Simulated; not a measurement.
# Run report: FeB2, single-point calculation

FeB2 (3 atoms in the cell), computed with DFT, PBE, plane waves, PAW, spin-polarised.

The structure derives from an entry of the Crystallography Open Database. Figures and captions count atoms from 1; the log counts them from 0 in places.

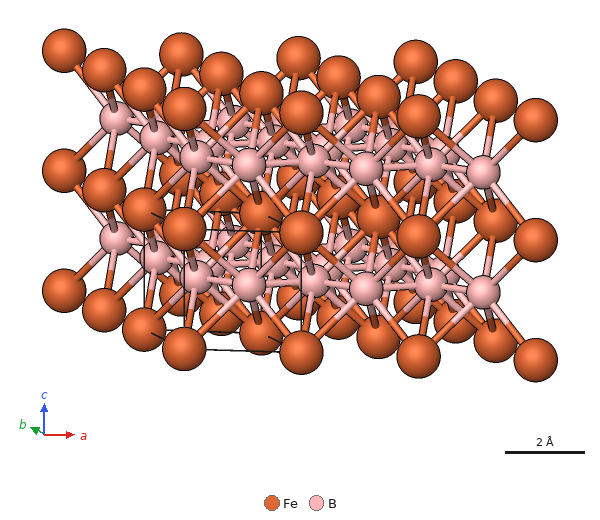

Figure 1. The structure (ball-and-stick view of the cell of the calculation, repeated 3 × 3 × 2, seen slightly off an axis). An atom can appear more than once, as a periodic image.

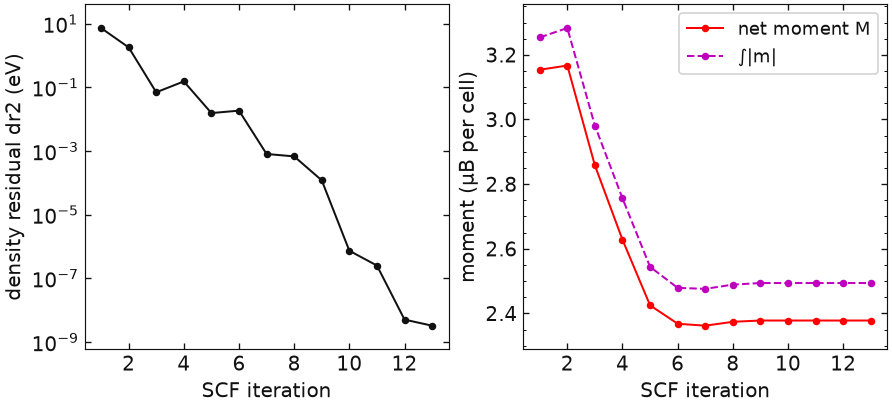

Figure 2. Convergence of the self-consistent field: density residual dr2 and magnetic moment against the SCF iteration. The residual comes down, with one marked jump up, by a factor of about 2, at step 4. The net moment goes from 3.2 to 2.4 μB per cell.

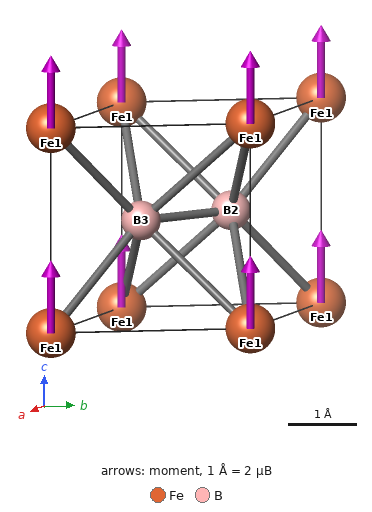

Figure 3. Magnetic moments of the sites as pink arrows (ball-and-stick view of the cell of the calculation, seen slightly off an axis; atoms are numbered from 1 in the order of the input); small moments hardly show. The run is collinear, so the axis drawn is arbitrary. Site moments: Fe1 (2.20 μB); B2, B3 (0.05 μB). They are counted near the atoms and needn't add up to the moment of the cell.

The input that produced these results follows, with the program's output.

**Input file**
```yaml
crystal:
  lattice:
    - [3.018830675872, 0.0, 0.0]
    - [-1.509415337936, 2.614384055029, 0.0]
    - [0.0, 0.0, 3.087850737522]
  atoms:
    - { symbol: Fe, position: [7.30335362828e-35, 1.460670725656e-34, 0.0], spin: 2.5 }
    - { symbol: B, position: [0.3333333333333, 0.6666666666667, 0.5] }
    - { symbol: B, position: [0.6666666666667, 0.3333333333333, 0.5] }
basis:
  ecutwfc: 420
  ecutrho_ratio: 4
kpoints:
  mp_grid: { grid: [8, 8, 8] }
hamiltonian:
  xc: pbe
scf:
  occupations: { method: gaussian, width: 0.05 }
  n_extra_bands: 16
output:
  forces: true
  stress: true
magnetization:
  spin_polarized: true
```

Command:
```bash
dft run input.yaml --threads 4 --pin off --max-ram 8192MiB --backend cpu --events-out ev --progress --plain --runs-dir out
```

**The program's output**
```
scf.n_extra_bands = 16 over 11 filled bands (N_el = 22.0): the run solves 27 bands
Engine: dft, aarch64-unknown-linux-gnu
Pseudopotentials: kind: paw
Pseudopotential: Fe, paw, valence charge 16, recommended cutoff 420 eV (normal), Fe.paw
Pseudopotential: B, paw, valence charge 3, recommended cutoff 420 eV (normal), B.paw
Functional definition: PBE
  parameter kappa = 0.804
  parameter beta = 0.06672455060314922
  exchange = pbe_x(kappa = kappa, mu = beta*pi^2/3)
  correlation = pbe_c(beta = beta)
Crystal: 3 atoms, lattice volume = 24.370 Å³
Basis set: ecut = 420 eV, 479 PW (Γ), exchange–correlation on 48×48×48 points (8 copies of the dense FFT grid, shifted against one another)
Bands: 27, of which v1, the nominal top of the filled ones, is band 11 counted from 1 (10 counted from 0)
Symmetry: 24 space group operations
Space group: P6/mmm (ITA 191), of the structure as read, at distance tolerance 2.9e-5 Å
Magnetic group: BNS 191.233 (UNI 1463), of the structure as read, at distance tolerance 2.9e-5 Å
k-points: 50 of 512
Non-local potential: Fe, projectors of the file, l = 0: 3, l = 1: 2, l = 2: 3, l = 3: 1
Non-local potential: B, projectors of the file, l = 0: 2, l = 1: 2, l = 2: 1
PAW form: soft (Blöchl's): semilocal exchange-correlation on the pseudo side does not see the compensation charge
PAW one-centre angular grid: Fe, 590 points (default); XC on 64 Gauss nodes
PAW one-centre angular grid: B, 110 points (default); XC on 64 Gauss nodes
Initial density: superposition of atomic densities (chi_scale 0.1, normalization cell)
Starting moments: Σ|m| = 2.5 μB on 1 of 3 sites
Initial wavefunctions: pseudopotential atomic-orbital guess
Functional: x = pbe(κ = 0.804, μ = 0.2195149727645171), c = pbe(β = 0.06672455060314922)
SCF iter   1: F=—  HF=-4794.020441 eV  |F-HF|=—  |Δ(HF+E_count)|=         —  Δρ=1.37e-1 (↑4.81e-2 ↓1.37e-1)  dr2=7.32e0  dr2_m=9.99e-1  M=3.154 μB ∫|m|=3.254 μB  β_m=0.30  ethr=3.10e-3  ⟨swp⟩=4.7  Hψ=10847  notcnv=0  defer=179
Mixer restart at iter 1: flushing history
preconditioner: auto → none  [metal: Δε(μ)=0.026 eV  Ē_g=20.290 eV  σ=0.050 eV  W_gap=0.28  n_scr=8 (ndim 8)  ℏωp=28.1 eV  f_vac=0.000  D(μ)=1.35/eV (n_scr^D=20)  sad-step TF]
SCF iter   2: F=—  HF=-4792.333380 eV  |F-HF|=—  |Δ(HF+E_count)|=    1.69e0  Δρ=7.22e-2 (↑5.44e-2 ↓7.22e-2)  dr2=1.81e0  dr2_m=6.56e-1  M=3.167 μB ∫|m|=3.283 μB  β_m=0.46  ethr=3.10e-3  ⟨swp⟩=2.4  Hψ=4722  notcnv=0  defer=900
SCF iter   3: F=—  HF=-4791.950488 eV  |F-HF|=—  |Δ(HF+E_count)|=   3.83e-1  Δρ=1.90e-2 (↑1.90e-2 ↓8.72e-3)  dr2=7.01e-2  dr2_m=3.10e-2  M=2.858 μB ∫|m|=2.981 μB  β_m=0.44  ethr=3.10e-3  ⟨swp⟩=2.9  Hψ=4716  notcnv=0  defer=927
SCF iter   4: F=—  HF=-4792.070521 eV  |F-HF|=—  |Δ(HF+E_count)|=   1.20e-1  Δρ=3.47e-2 (↑1.22e-2 ↓3.47e-2)  dr2=1.54e-1  dr2_m=1.15e-1  M=2.628 μB ∫|m|=2.756 μB  β_m=0.72  ethr=3.19e-4  ⟨swp⟩=2.2  Hψ=3720  notcnv=0  defer=925  recentre
SCF iter   5: F=—  HF=-4792.280772 eV  |F-HF|=—  |Δ(HF+E_count)|=   2.10e-1  Δρ=1.53e-2 (↑1.53e-2 ↓1.39e-2)  dr2=1.56e-2  dr2_m=4.31e-2  M=2.425 μB ∫|m|=2.544 μB  β_m=0.86  ethr=3.19e-4  ⟨swp⟩=2.8  Hψ=4627  notcnv=0  defer=914
SCF iter   6: F=—  HF=-4792.349805 eV  |F-HF|=—  |Δ(HF+E_count)|=   6.90e-2  Δρ=1.27e-2 (↑6.19e-3 ↓1.27e-2)  dr2=1.86e-2  dr2_m=1.81e-2  M=2.368 μB ∫|m|=2.479 μB  β_m=0.81  ethr=7.07e-5  ⟨swp⟩=2.7  Hψ=4468  notcnv=0  defer=908
SCF iter   7: F=—  HF=-4792.346683 eV  |F-HF|=—  |Δ(HF+E_count)|=   3.12e-3  Δρ=4.15e-3 (↑3.84e-3 ↓4.15e-3)  dr2=8.09e-4  dr2_m=3.41e-3  M=2.362 μB ∫|m|=2.476 μB  β_m=0.91  ethr=7.07e-5  ⟨swp⟩=1.7  Hψ=3456  notcnv=0  defer=882
SCF iter   8: F=—  HF=-4792.346869 eV  |F-HF|=—  |Δ(HF+E_count)|=   1.86e-4  Δρ=2.58e-3 (↑1.51e-3 ↓2.58e-3)  dr2=6.79e-4  dr2_m=8.70e-4  M=2.374 μB ∫|m|=2.489 μB  β_m=0.89  ethr=3.68e-6  ⟨swp⟩=1.8  Hψ=3048  notcnv=0  defer=882
SCF iter   9: F=—  HF=-4792.346767 eV  |F-HF|=—  |Δ(HF+E_count)|=   1.02e-4  Δρ=8.20e-4 (↑2.98e-4 ↓8.20e-4)  dr2=1.20e-4  dr2_m=5.98e-5  M=2.378 μB ∫|m|=2.494 μB  β_m=0.95  ethr=3.09e-6  ⟨swp⟩=1.0  Hψ=2700  notcnv=0  defer=882
SCF iter  10: F=—  HF=-4792.346753 eV  |F-HF|=—  |Δ(HF+E_count)|=   1.39e-5  Δρ=4.15e-5 (↑4.15e-5 ↓3.36e-5)  dr2=7.36e-7  dr2_m=9.07e-8  M=2.378 μB ∫|m|=2.494 μB  β_m=0.97  ethr=5.46e-7  ⟨swp⟩=1.1  Hψ=2716  notcnv=0  defer=882
SCF iter  11: F=—  HF=-4792.346754 eV  |F-HF|=—  |Δ(HF+E_count)|=   9.03e-7  Δρ=2.80e-5 (↑7.55e-6 ↓2.80e-5)  dr2=2.53e-7  dr2_m=3.99e-8  M=2.378 μB ∫|m|=2.494 μB  β_m=0.99  ethr=3.34e-9  ⟨swp⟩=1.5  Hψ=2987  notcnv=0  defer=882
SCF iter  12: F=—  HF=-4792.346754 eV  |F-HF|=—  |Δ(HF+E_count)|=   6.48e-9  Δρ=3.37e-6 (↑3.37e-6 ↓2.15e-6)  dr2=5.06e-9  dr2_m=3.84e-10  M=2.378 μB ∫|m|=2.494 μB  β_m=0.91  ethr=1.15e-9  ⟨swp⟩=1.6  Hψ=2843  notcnv=0  defer=882
SCF iter  13: F=-4792.346754 eV  HF=-4792.346754 eV  |F-HF|=3.00e-9  |Δ(HF+E_count)|=  4.92e-10  Δρ=2.89e-6 (↑1.03e-6 ↓2.89e-6)  dr2=3.26e-9  dr2_m=2.53e-10  M=2.378 μB ∫|m|=2.494 μB  ethr=2.30e-11  ⟨swp⟩=1.7  Hψ=6310  notcnv=0
SCF 1 converged in 13 iterations: F = -4792.346754 eV  dr2 = 3.26e-9
  greatest PAW one-centre occupation: 1.002 electrons in one spin orbital (limit 2), on the Fe atom at site 0 (counted from 0), in its partial waves of l = 1
SCF converged after 13 iterations
Magnetization: 2.3781 μB (12.1891 up, 9.8109 down)
Absolute magnetization: 2.4962 μB (∫|ρ↑−ρ↓|, with the PAW one-centre terms)
Spin contamination: 0.0430 ħ² per cell (⟨S²⟩ above its minimum at these occupations)
Per-site moments (μB) at R_I (Å): [(2.1972172922413433, 0.9604684133557728), (0.0529871220173729, 0.718955615132961), (0.05298712201737302, 0.718955615132961)]
Free energy (F): -4792.346754 eV
Harris-Foulkes:  -4792.346754 eV  (|F-HF|=3.00e-9)
Internal energy: -4792.344293 eV  (E = F + TS)
E sigma→0 (E₀):  -4792.345523 eV
Entropy (-TS):   -0.002461 eV (-0.820 meV/atom)
Fermi energy:    15.341422 eV
--- Per-component energies (eV) ---
  E_band       = -228.652207
  E_kinetic    = 446.733343
  E_local      = -2567.178344  (includes V_loc(G=0)·N_el)
  E_nonlocal   = 243.649441
  E_hartree    = 1090.204898
  E_xc         = -181.865434
  E_vxc        = -227.752860  (∫ρ·V_xc dr)
  E_paw        = -1523.980174  (= ΣΔE_a)
  E_vpaw       = -304.510714  (= ΣTr[D̂ρ^β])
  E_aug_tail   = 0.000800  (compensation charges beyond the density's cutoff)
  E_ewald      = -2299.908822
  E_smearing   = -0.002461  (= −TS)
  E_closure    = -0.000000  (closes the sum)
  Σ components = -4792.346754   (vs F -4792.346754, Δ=0.00e0)
--- Forces (eV/Å), atoms counted from 1 ---
  atom   1  Fe    -0.00000000     0.00000000     0.00000000
  atom   2  B     -0.00000000     0.00000000    -0.00000000
  atom   3  B     -0.00000000     0.00000000     0.00000000
  max |Σ_I F_I| component: 5.55e-17 eV/Å
--- Stress (GPa, compression-positive) ---
       -9.928988       0.000000      -0.000000
        0.000000      -9.928988      -0.000000
       -0.000000      -0.000000      -9.831761
  P = ⅓ Tr σ = -9.8966 GPa (-98.966 kbar)
```

**Summary**

| quantity | value |
| --- | --- |
| outcome | converged |
| space group (tolerance 0.01 Å) | P6/mmm (191) |
| electrons treated | 22 |
| free energy | −4792.3468 eV |
| Fermi energy | 15.341 eV |
| net moment of the cell | 2.38 μB |
| integrated absolute moment | 2.50 μB |
| pressure | −9.90 GPa |
| largest force (length of the vector) | under 0.001 eV/Å |
| hardware | 4 threads of Arm Neoverse V1, 24 GiB of memory available, shared host |
| wall time | 2.3 s (CPU time 7.3 s) |
| peak memory | 0.33 GiB |

Settings chosen away from the usual ones: scf.n_extra_bands = 16. The cell is under a tension of 9.9 GPa at this level, so it is not at its equilibrium volume.
